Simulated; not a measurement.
# Charge state −1 of N_Al in AlN (F-43m)

How does the lattice of AlN (F-43m) respond to N_Al at charge −1, and which states lie at the filling edge? The model is a cell of 54 host atoms with 1 Al taken out and 1 N put in.

Calculated with an electronic-structure code; plane-wave PAW DFT, r2SCAN; relaxation and single points of a defect supercell at fixed charge in a uniform background.

### Step 1. The starting structure

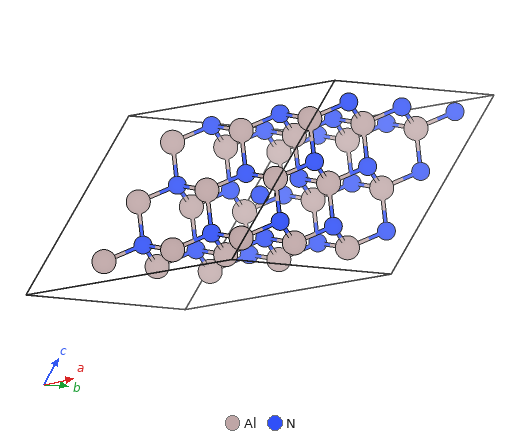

Start, viewed from a free direction; aluminium light grey, nitrogen blue.

The cell holds 54 atoms: 26 Al and 28 N. Cell: a = 9.270 Å, b = 9.270 Å, c = 9.270 Å, α = 60.0°, β = 60.0°, γ = 60.0°. It derives from AlN (space group F-43m). Nearest the centre at fractional (0.333, 0.667, 0.667): N35 at 0.00 Å, N30 at 1.89 Å, N34 at 1.89 Å, N18 at 1.89 Å, N36 at 1.89 Å, Al25 at 3.09 Å, Al17 at 3.09 Å, Al5 at 3.09 Å. The cell carries charge −1.

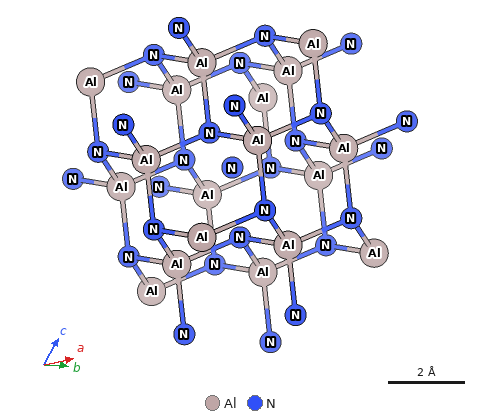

The atoms within 5 Å of the centre.

Coordinates:

```xyz
54
Lattice="0.0000 6.5546 6.5546 6.5546 0.0000 6.5546 6.5546 6.5546 0.0000" Properties=species:S:1:pos:R:3 pbc="T T T"
Al    0.0000    0.0000    0.0000
N     1.0924    1.0924    1.0924
Al    2.1849    2.1849    0.0000
N     3.2773    3.2773    1.0924
Al    4.3698    4.3698    0.0000
N     5.4622    5.4622    1.0924
Al    2.1849    0.0000    2.1849
N     3.2773    1.0924    3.2773
Al    4.3698    2.1849    2.1849
N     5.4622    3.2773    3.2773
Al    6.5546    4.3698    2.1849
N     7.6471    5.4622    3.2773
Al    4.3698    0.0000    4.3698
N     5.4622    1.0924    5.4622
Al    6.5546    2.1849    4.3698
N     7.6471    3.2773    5.4622
Al    8.7395    4.3698    4.3698
N     9.8320    5.4622    5.4622
Al    0.0000    2.1849    2.1849
N     1.0924    3.2773    3.2773
Al    2.1849    4.3698    2.1849
N     3.2773    5.4622    3.2773
Al    4.3698    6.5546    2.1849
N     5.4622    7.6471    3.2773
Al    2.1849    2.1849    4.3698
N     3.2773    3.2773    5.4622
Al    4.3698    4.3698    4.3698
N     5.4622    5.4622    5.4622
Al    6.5546    6.5546    4.3698
N     7.6471    7.6471    5.4622
Al    4.3698    2.1849    6.5546
N     5.4622    3.2773    7.6471
Al    6.5546    4.3698    6.5546
N     7.6471    5.4622    7.6471
N     8.7395    6.5546    6.5546
N     9.8320    7.6471    7.6471
Al    0.0000    4.3698    4.3698
N     1.0924    5.4622    5.4622
Al    2.1849    6.5546    4.3698
N     3.2773    7.6471    5.4622
Al    4.3698    8.7395    4.3698
N     5.4622    9.8320    5.4622
Al    2.1849    4.3698    6.5546
N     3.2773    5.4622    7.6471
Al    4.3698    6.5546    6.5546
N     5.4622    7.6471    7.6471
Al    6.5546    8.7395    6.5546
N     7.6471    9.8320    7.6471
Al    4.3698    4.3698    8.7395
N     5.4622    5.4622    9.8320
Al    6.5546    6.5546    8.7395
N     7.6471    7.6471    9.8320
Al    8.7395    8.7395    8.7395
N     9.8320    9.8320    9.8320
```

The host's dielectric constants go in as inputs: 4.64 for the electrons alone, 8.52 with the ions, computed on the host (DFPT, PBEsol, on the r2SCAN cell), and a cell off the functional's own equilibrium shifts the ionic part.

The cell's shortest repeat is 9.3 Å.

Spin is on, and the cell's moment is fixed at 1 μB.

### Step 2. Geometry, r2SCAN

Random displacements of about 0.05 Å break the site symmetry at the start, so that the relaxation can reach a distorted minimum if there is one. Forces are taken at one point at (¼, ¼, ¼). The cell holds 1 electron more than the neutral one, with a uniform background that keeps it neutral on the whole. The electron count is odd, so at least one spin is unpaired; this run locks the moment at 1 μB.

qm1_M1.relax/input.yaml reads:

```yaml
crystal:
  lattice:
    - [0.0, 2.18487925, 2.18487925]
    - [2.18487925, 0.0, 2.18487925]
    - [2.18487925, 2.18487925, 0.0]
  atoms:
    - { symbol: Al, position: [0.0, 0.0, 0.0] }
    - { symbol: "N", position: [0.25, 0.25, 0.25] }
  supercell: [3, 3, 3]
  defects: [{ substitution: { at: 34, symbol: "N" } }]
total_charge: -1
basis:
  ecutwfc: 500
  xc_grid: 2
hamiltonian:
  xc: r2scan
kpoints:
  mp_grid: { grid: [1, 1, 1], shift: [0.25, 0.25, 0.25] }
magnetization:
  spin_polarized: true
  initial_magnetization: 1
  spin_locking: { lock_magnetization: hard }
scf:
  occupations: { method: fixed }
  max_iter: 80
output:
  forces: true
  charged_corrections: { epsilon: 4.64, static_epsilon: 8.52 }
relax:
  f_tol: 0.02
  max_steps: 80
  random_displacement: { amplitude: 0.05, seed: 2582 }
checkpoint:
  write: "../qm1_M1.relax.run"
  compress: false
  write_wavefunctions: true
  write_every: 100000
```

The run is started by

```console
dft run input.yaml --threads 4 --pin off --max-ram 7536MiB --backend cpu --events-out ev --progress --plain --runs-dir out
```

Numbers of over 12 decimals in the logs are rounded to 6 here.

Output:

```text
[... repeated set-up lines and file paths are left out, and long positions are rounded to six places ...]
Warning: This run holds its total moment fixed (magnetization.spin_locking.lock_magnetization: hard) and mixes its density by anderson or broyden (scf.mixing.algorithm, typed or taken by auto). [...]
Engine: dft, aarch64-unknown-linux-gnu
Pseudopotentials: kind: paw
Pseudopotential: Al, paw, valence charge 3, recommended cutoff 500 eV (meta_gga), Al.paw
Pseudopotential: N, paw, valence charge 5, recommended cutoff 500 eV (meta_gga), N.paw
Functional definition: r2SCAN
  parameter k0 = 0.174
  parameter k1 = 0.065
  parameter a1 = 4.9479
  exchange = r2scan_x(k0 = k0, k1 = k1, a1 = a1)
  correlation = r2scan_c
Crystal: 54 atoms, lattice volume = 563.217 Å³
Basis set: ecut = 500 eV, 14331 PW (Γ), exchange–correlation on 144×144×144 points (8 copies of the dense FFT grid, shifted against one another)
Bands: 164, of which v1, the nominal top of the filled ones, is band 110 counted from 1 (109 counted from 0)
Symmetry: 1 space group operations
k-points: 1
Non-local potential: Al, projectors of the file, l = 0: 2, l = 1: 2, l = 2: 1
Non-local potential: N, projectors of the file, l = 0: 2, l = 1: 2, l = 2: 1
PAW form: soft (Blöchl's): semilocal exchange-correlation on the pseudo side does not see the compensation charge
PAW frozen core: Al, regenerated for the run's functional (the file was generated under x = pbe(κ = 0.804, μ = 0.219515), c = pbe(β = 0.066725))
PAW frozen core: N, regenerated for the run's functional (the file was generated under x = pbe(κ = 0.804, μ = 0.219515), c = pbe(β = 0.066725))
PAW one-centre angular grid: Al, 302 points (default); XC on 160 Gauss nodes
PAW one-centre angular grid: N, 302 points (default); XC on 160 Gauss nodes
Initial density: superposition of atomic densities (chi_scale 0.1, normalization cell, long waves kept (reshape's long-wave potential 0.29 eV rms))
Starting moments: Σ|m| = 1 μB on 54 of 54 sites
Initial wavefunctions: pseudopotential atomic-orbital guess
Functional: x = r2scan, c = r2scan; τ floored in thin density (d = 2e-4 eV/Å³)
SCF iter   1: F=—  HF=-24917.617579 eV  |F-HF|=—  |Δ(HF+E_count)|=         —  Δρ=6.98e-2 (↑6.96e-2 ↓6.98e-2)  dr2=1.48e2  dr2_τ=4.07e0  dr2_m=4.58e-3  M=1.000 μB ∫|m|=1.001 μB  β_m=1.20  ethr=3.10e-3  ⟨swp⟩=5.0  Hψ=1088  notcnv=0  defer=102
preconditioner: auto → Resta (q_TF=auto, 2.331 Å⁻¹)  ε∞=3.4  [insulator: Δε(μ)=0.569 eV  Ē_g=15.072 eV  n_scr=112 (ndim 8)  ℏωp=23.2 eV  f_vac=0.000  ε∞_Penn≈3.4]
spin=Collinear: Resta preconditioning applied to the charge; magnetization (m = ρ↑ − ρ↓) channel mixes plain (no charge-response kernel on spin).
SCF iter   2: F=—  HF=-24889.982885 eV  |F-HF|=—  |Δ(HF+E_count)|=    2.76e1  Δρ=3.58e-2 (↑3.58e-2 ↓3.45e-2)  dr2=3.19e1  dr2_τ=5.34e-1  dr2_m=2.27e-1  M=1.000 μB ∫|m|=1.093 μB  β_m=1.20  ethr=3.10e-3  ⟨swp⟩=3.0  Hψ=582  notcnv=0  defer=104  κ⁻¹=1.0e0(r=1)
SCF iter   3: F=—  HF=-24886.782799 eV  |F-HF|=—  |Δ(HF+E_count)|=    3.20e0  Δρ=2.00e-2 (↑2.00e-2 ↓1.99e-2)  dr2=7.35e0  dr2_τ=7.63e-2  dr2_m=6.45e-3  M=1.000 μB ∫|m|=1.233 μB  β_m=1.20  ethr=3.10e-3  ⟨swp⟩=2.0  Hψ=572  notcnv=0  defer=99  κ⁻¹=8.9e-2(r=2)
SCF iter   4: F=—  HF=-24887.309843 eV  |F-HF|=—  |Δ(HF+E_count)|=   5.27e-1  Δρ=1.24e-2 (↑1.21e-2 ↓1.24e-2)  dr2=1.76e0  dr2_τ=2.63e-2  dr2_m=8.01e-3  M=1.000 μB ∫|m|=1.241 μB  β_m=1.20  ethr=3.10e-3  ⟨swp⟩=3.0  Hψ=498  notcnv=0  defer=104  κ⁻¹=8.5e-3(r=3)
SCF iter   5: F=—  HF=-24887.578795 eV  |F-HF|=—  |Δ(HF+E_count)|=   2.69e-1  Δρ=5.48e-3 (↑5.48e-3 ↓5.42e-3)  dr2=3.32e-1  dr2_τ=7.05e-3  dr2_m=1.22e-3  M=1.000 μB ∫|m|=1.243 μB  β_m=1.20  ethr=8.01e-4  ⟨swp⟩=2.0  Hψ=427  notcnv=0  defer=105  κ⁻¹=2.7e-3(r=4)
SCF iter   6: F=—  HF=-24887.619896 eV  |F-HF|=—  |Δ(HF+E_count)|=   4.11e-2  Δρ=1.34e-3 (↑1.18e-3 ↓1.34e-3)  dr2=1.68e-2  dr2_τ=4.52e-4  dr2_m=1.41e-3  M=1.000 μB ∫|m|=1.261 μB  β_m=1.20  ethr=1.52e-4  ⟨swp⟩=2.0  Hψ=319  notcnv=0  defer=105  κ⁻¹=2.6e-4(r=5)
SCF iter   7: F=—  HF=-24887.627237 eV  |F-HF|=—  |Δ(HF+E_count)|=   7.34e-3  Δρ=6.94e-4 (↑6.94e-4 ↓6.89e-4)  dr2=5.30e-3  dr2_τ=8.82e-5  dr2_m=4.84e-5  M=1.000 μB ∫|m|=1.267 μB  β_m=1.20  ethr=7.66e-6  ⟨swp⟩=2.5  Hψ=512  notcnv=0  defer=105  κ⁻¹=5.7e-5(r=6)
SCF iter   8: F=—  HF=-24887.628318 eV  |F-HF|=—  |Δ(HF+E_count)|=   1.08e-3  Δρ=4.08e-4 (↑4.08e-4 ↓4.01e-4)  dr2=1.86e-3  dr2_τ=3.50e-5  dr2_m=1.47e-5  M=1.000 μB ∫|m|=1.266 μB  β_m=1.20  ethr=2.42e-6  ⟨swp⟩=2.0  Hψ=448  notcnv=0  defer=105  κ⁻¹=9.3e-6(r=7)
SCF iter   9: F=—  HF=-24887.628980 eV  |F-HF|=—  |Δ(HF+E_count)|=   6.63e-4  Δρ=1.08e-4 (↑1.08e-4 ↓1.05e-4)  dr2=1.78e-4  dr2_τ=2.69e-6  dr2_m=2.18e-6  M=1.000 μB ∫|m|=1.266 μB  β_m=1.20  ethr=8.48e-7  ⟨swp⟩=2.0  Hψ=426  notcnv=0  defer=105  κ⁻¹=1.3e-6(r=8)
SCF iter  10: F=—  HF=-24887.629063 eV  |F-HF|=—  |Δ(HF+E_count)|=   8.23e-5  Δρ=5.68e-5 (↑5.68e-5 ↓5.19e-5)  dr2=4.42e-5  dr2_τ=4.90e-7  dr2_m=3.30e-7  M=1.000 μB ∫|m|=1.266 μB  β_m=1.20  ethr=8.14e-8  ⟨swp⟩=2.0  Hψ=396  notcnv=0  defer=105  κ⁻¹=1.7e-6(r=8)
SCF iter  11: F=—  HF=-24887.629067 eV  |F-HF|=—  |Δ(HF+E_count)|=   4.55e-6  Δρ=3.12e-5 (↑3.12e-5 ↓2.98e-5)  dr2=1.21e-5  dr2_τ=1.77e-7  dr2_m=7.16e-8  M=1.000 μB ∫|m|=1.266 μB  β_m=1.20  ethr=2.02e-8  ⟨swp⟩=2.0  Hψ=398  notcnv=0  defer=105  κ⁻¹=1.8e-6(r=8)
SCF iter  12: F=-24887.629069 eV  HF=-24887.629068 eV  |F-HF|=5.83e-7  |Δ(HF+E_count)|=   9.05e-7  Δρ=1.19e-5 (↑1.04e-5 ↓1.19e-5)  dr2=1.18e-6  dr2_τ=3.31e-8  dr2_m=3.56e-8  M=1.000 μB ∫|m|=1.266 μB  ethr=4.57e-9  ⟨swp⟩=3.5  Hψ=774  notcnv=0
SCF 1 converged in 12 iterations: F = -24887.629069 eV  dr2 = 1.18e-6
  greatest PAW one-centre occupation: 0.901 electrons in one spin orbital (limit 2), on the N atom at site 34 (counted from 0), in its partial waves of l = 0
relax step   1: F+E_penalty+E_count = -24887.62906858 eV  Δ(F+E_penalty+E_count) = +0.000e0 eV  max|allowed force component| = 3.817e0 eV/Å  Δτ_max = 0.0000 Å  (12 SCF iters, dr2 threshold 1.00e-5 eV, accepted)
[... the SCF cycles and remarks between the steps are left out from here to the last step ...]
relax step   2: F+E_penalty+E_count = -24889.43249495 eV  Δ(F+E_penalty+E_count) = -1.803e0 eV  max|allowed force component| = 1.779e0 eV/Å  Δτ_max = 0.1987 Å  (8 SCF iters, dr2 threshold 1.00e-4 eV, accepted)
relax step   3: F+E_penalty+E_count = -24890.42470714 eV  Δ(F+E_penalty+E_count) = -9.922e-1 eV  max|allowed force component| = 4.933e-1 eV/Å  Δτ_max = 0.1962 Å  (8 SCF iters, dr2 threshold 1.00e-4 eV, accepted)
[...]
SCF iter   1: F=—  HF=-24890.920083 eV  |F-HF|=—  |Δ(HF+E_count)|=         —  Δρ=9.26e-5 (↑8.76e-5 ↓9.26e-5)  dr2=1.58e-4  dr2_τ=6.06e-5  dr2_m=9.16e-6  M=1.000 μB ∫|m|=1.123 μB  β_m=1.20  ethr=2.43e-7  ⟨swp⟩=4.0  Hψ=651  notcnv=0  defer=105
SCF iter   2: F=—  HF=-24890.920088 eV  |F-HF|=—  |Δ(HF+E_count)|=   5.29e-6  Δρ=4.77e-5 (↑4.61e-5 ↓4.77e-5)  dr2=4.26e-5  dr2_τ=6.47e-7  dr2_m=2.73e-7  M=1.000 μB ∫|m|=1.123 μB  β_m=1.20  ethr=7.19e-8  ⟨swp⟩=2.0  Hψ=564  notcnv=0  defer=98  κ⁻¹=1.0e0(r=1)
SCF iter   3: F=—  HF=-24890.919837 eV  |F-HF|=—  |Δ(HF+E_count)|=   2.52e-4  Δρ=3.02e-5 (↑3.02e-5 ↓3.01e-5)  dr2=1.62e-5  dr2_τ=9.12e-8  dr2_m=3.28e-8  M=1.000 μB ∫|m|=1.123 μB  β_m=1.20  ethr=1.95e-8  ⟨swp⟩=2.0  Hψ=422  notcnv=0  defer=98  κ⁻¹=5.3e-2(r=2)
SCF iter   4: F=—  HF=-24890.919835 eV  |F-HF|=—  |Δ(HF+E_count)|=   1.84e-6  Δρ=1.30e-5 (↑1.30e-5 ↓1.27e-5)  dr2=2.95e-6  dr2_τ=2.39e-8  dr2_m=1.21e-8  M=1.000 μB ∫|m|=1.123 μB  β_m=1.20  ethr=7.41e-9  ⟨swp⟩=2.0  Hψ=449  notcnv=0  defer=98  κ⁻¹=9.2e-3(r=3)
SCF iter   5: F=—  HF=-24890.919835 eV  |F-HF|=—  |Δ(HF+E_count)|=   6.70e-8  Δρ=4.42e-6 (↑4.42e-6 ↓4.38e-6)  dr2=3.40e-7  dr2_τ=4.16e-9  dr2_m=3.22e-9  M=1.000 μB ∫|m|=1.123 μB  β_m=1.20  ethr=1.35e-9  ⟨swp⟩=2.0  Hψ=449  notcnv=0  defer=98  κ⁻¹=1.5e-3(r=4)
SCF iter   6: F=—  HF=-24890.919835 eV  |F-HF|=—  |Δ(HF+E_count)|=   5.28e-8  Δρ=2.54e-6 (↑2.54e-6 ↓2.50e-6)  dr2=1.01e-7  dr2_τ=8.23e-10  dr2_m=7.52e-10  M=1.000 μB ∫|m|=1.123 μB  β_m=1.20  ethr=4.57e-11  ⟨swp⟩=3.5  Hψ=775  notcnv=0  κ⁻¹=3.0e-4(r=5)
SCF iter   7: F=-24890.919835 eV  HF=-24890.919835 eV  |F-HF|=4.14e-9  |Δ(HF+E_count)|=   1.91e-8  Δρ=1.14e-6 (↑1.10e-6 ↓1.14e-6)  dr2=1.82e-8  dr2_τ=2.53e-10  dr2_m=4.07e-10  M=1.000 μB ∫|m|=1.123 μB  ethr=4.57e-11  ⟨swp⟩=3.0  Hψ=774  notcnv=0
SCF 19 converged in 7 iterations: F = -24890.919835 eV  dr2 = 1.82e-8
relax step  19: F+E_penalty+E_count = -24890.91983478 eV  Δ(F+E_penalty+E_count) = -5.072e-5 eV  max|allowed force component| = 8.450e-3 eV/Å  Δτ_max = 0.0018 Å  (7 SCF iters, accepted)
NSCF: frozen V_eff on 1 k-points
the band table was solved once a step of the walk had ended and its energy, with any forces and stress, was formed, with the checks that follow a solve (1894 applications of the Hamiltonian). They found nothing against the state; [...]
iter 1 solved again at ethr=8.32e-12 eV; its pass at ethr=3.10e-3 eV (dr2=1.82e-8 eV) is discarded
SCF iter   1: F=—  HF=-24890.919835 eV  |F-HF|=—  |Δ(HF+E_count)|=         —  Δρ=1.14e-6 (↑1.10e-6 ↓1.14e-6)  dr2=1.82e-8  dr2_τ=2.53e-10  dr2_m=4.07e-10  M=1.000 μB ∫|m|=1.123 μB  β_m=1.20  ethr=8.32e-12  ⟨swp⟩=1.0  Hψ=914  notcnv=0
SCF iter   2: F=-24890.919835 eV  HF=-24890.919835 eV  |F-HF|=2.71e-9  |Δ(HF+E_count)|=   3.21e-9  Δρ=8.07e-7 (↑8.02e-7 ↓8.07e-7)  dr2=1.03e-8  dr2_τ=9.06e-11  dr2_m=4.55e-11  M=1.000 μB ∫|m|=1.123 μB  ethr=8.32e-12  ⟨swp⟩=2.5  Hψ=556  notcnv=0
SCF 20 converged in 2 iterations: F = -24890.919835 eV  dr2 = 1.03e-8
NSCF: frozen V_eff on 1 k-points
the band table was solved once a step of the walk had ended and its energy, with any forces and stress, was formed, with the checks that follow a solve (1296 applications of the Hamiltonian). They found nothing against the state; [...]
SCF converged after 2 iterations
Stability not checked: this state was not tested for a lower state beside it, because the mixer in use, unlike msr1, does not test its closes by its own steps (another_mixer; see scf.mixing.algorithm and scf.lower_state_search)
Magnetization: 1.0000 μB (110.0000 up, 109.0000 down)
Absolute magnetization: 1.1261 μB (∫|ρ↑−ρ↓|, with the PAW one-centre terms)
Spin contamination: 0.0096 ħ² per cell (⟨S²⟩ above its minimum at these occupations)
Per-site moments (μB) at R_I (Å): [(-4.589085964925933e-6, 0.778231), (9.340993308188727e-5, 0.779201), (0.000147169, 0.776233), [... 51 left out ...]
Free energy (F): -24890.919835 eV
Harris-Foulkes:  -24890.919835 eV  (|F-HF|=2.71e-9)
Internal energy: -24890.919835 eV  (E = F + TS)
E sigma→0 (E₀):  -24890.919835 eV
Fermi energy:    8.171069 (↑ 8.171069, ↓ 7.966773) eV
--- Per-component energies (eV) ---
  E_band       = 273.029957
  E_kinetic    = 4453.255933
  E_local      = -6344.362489  (includes V_loc(G=0)·N_el)
  E_nonlocal   = 1506.844071
  E_hartree    = 2204.520413
  E_xc         = -2695.939471
  E_vxc        = -3277.060464  (∫ρ·V_xc dr)
  E_paw        = -15923.071263  (= ΣΔE_a)
  E_vpaw       = -651.948438  (= ΣTr[D̂ρ^β])
  E_aug_tail   = 0.000467  (compensation charges beyond the density's cutoff)
  E_vtau       = 177.259957  (kinetic-family band-sum trace: ∫τ·v_τ [+ j·A + Jᵃ·Aᵃ] dr)
  E_ewald      = -8089.776879
  E_core_change = -2.390618  (= ΣΔE_core)
  E_smearing   = -0.000000  (= −TS)
  E_closure    = -0.000000  (closes the sum)
  E_deformation_potential = -16.950358  (in the stress; not in F)
  Σ components = -24890.919835   (vs F -24890.919835, Δ=0.00e0)
--- Forces (eV/Å), atoms counted from 1 ---
  atom   1  Al    -0.00059804     0.00144322     0.00055960
  atom   2  N     -0.00062484    -0.00097087    -0.00064462
  [... 14 atoms left out ...]
  atom  17  Al    -0.00421953     0.00252412     0.00456157
  atom  18  N     -0.00374626    -0.00182460    -0.00303089
  [... 10 atoms left out ...]
  atom  29  Al     0.00139070    -0.00276133     0.00431512
  atom  30  N     -0.00160487    -0.00011044    -0.00173033
  [... 2 atoms left out ...]
  atom  33  Al     0.00023220     0.00026381    -0.00343428
  atom  34  N     -0.00337606    -0.00271387    -0.00614212
  atom  35  N     -0.00066292    -0.00099488     0.00400937
  atom  36  N      0.00353243     0.00221006    -0.00412526
  [... 14 atoms left out ...]
  atom  51  Al    -0.00031207     0.00452718     0.00089482
  [... 1 atom left out ...]
  atom  53  Al    -0.00889655     0.00279520     0.00015386
  [... 1 atom left out ...]
  max |Σ_I F_I| component: 4.07e-2 eV/Å
--- Charged-cell corrections in eV (Makov–Payne, q = -1.000 e, ε = 8.520) ---
  F (periodic)     = -24890.919835  (uncorrected; the corrections below are reported, never added to it)
  E_corr1          = +0.295549  (monopole, q²α_M/2εL)
  F Makov-Payne    = -24890.624286  (F + E_corr1; no measured alignment; for a localised charge, not one spread in a band: unchecked)
  no potential alignment in this run, which stands beside a crystal: run the host's input off dft write-host-input, and read the two finished runs by dft place-levels (neither reads a slab, a wire or a sheet, whose cell leaves a vacuum)
--- Band table (eV) ---
  k-point 0 ↑: bands = ["-13.0652", "-9.0447", "-8.3518", "-8.0198", [... 156 left out ...] "17.8906", "17.9391", "18.2673", "18.4980"]
  k-point 0 ↓: bands = ["-12.5902", "-9.0381", "-8.3465", "-8.0150", [... 156 left out ...] "17.9212", "17.9841", "18.3198", "18.5553"]
--- Relaxed structure (19 steps of the walk, 17 accepted, 0 SCFs on fresh bases) ---
  F+E_penalty+E_count = -24890.91983478 eV   max|allowed force component| = 8.450e-3 eV/Å
  atoms:
    - { symbol: Al, position: [0.001776, 0.000312, 0.000126] }
    - { symbol: N, position: [0.084329, 0.084604, 0.084630] }
    [... 14 atoms left out ...]
    - { symbol: Al, position: [0.003440, 0.668523, 0.666727] }
    - { symbol: N, position: [0.057756, 0.765402, 0.755459] }
    [... 10 atoms left out ...]
    - { symbol: Al, position: [0.336078, 0.335880, 0.666697] }
    - { symbol: N, position: [0.432964, 0.390244, 0.755385] }
    [... 2 atoms left out ...]
    - { symbol: Al, position: [0.326983, 0.659321, 0.334987] }
    - { symbol: N, position: [0.410037, 0.742338, 0.427090] }
    - { symbol: N, position: [0.318721, 0.651054, 0.587328] }
    - { symbol: N, position: [0.425533, 0.757940, 0.759796] }
    [... 14 atoms left out ...]
    - { symbol: Al, position: [0.671475, 0.662826, 0.337972] }
    [... 1 atom left out ...]
    - { symbol: Al, position: [0.661697, 0.668472, 0.672906] }
    [... 1 atom left out ...]
```

Wall time 5.6 min (4 threads of Arm Neoverse V1, shared host); peak memory 1.8 GiB.

(Part 1 of 2 ends here.)

[Logs are printed without paths, hosts, clocks, repeated set-up lines and the standing remarks that a program may print on its own settings, such as how far it seeks lower states.]

[Hosts, paths, dates, database ids (printed as entryN), source tags and the programs' standing remarks are cut or masked in the printed files.]

[A defect's name tells the site on which it was built; relaxed atoms can leave that site.]

[For some hosts the program warned that the k-mesh of the response run may be too coarse for force constants and the static dielectric constant; such warnings are not shown here.]
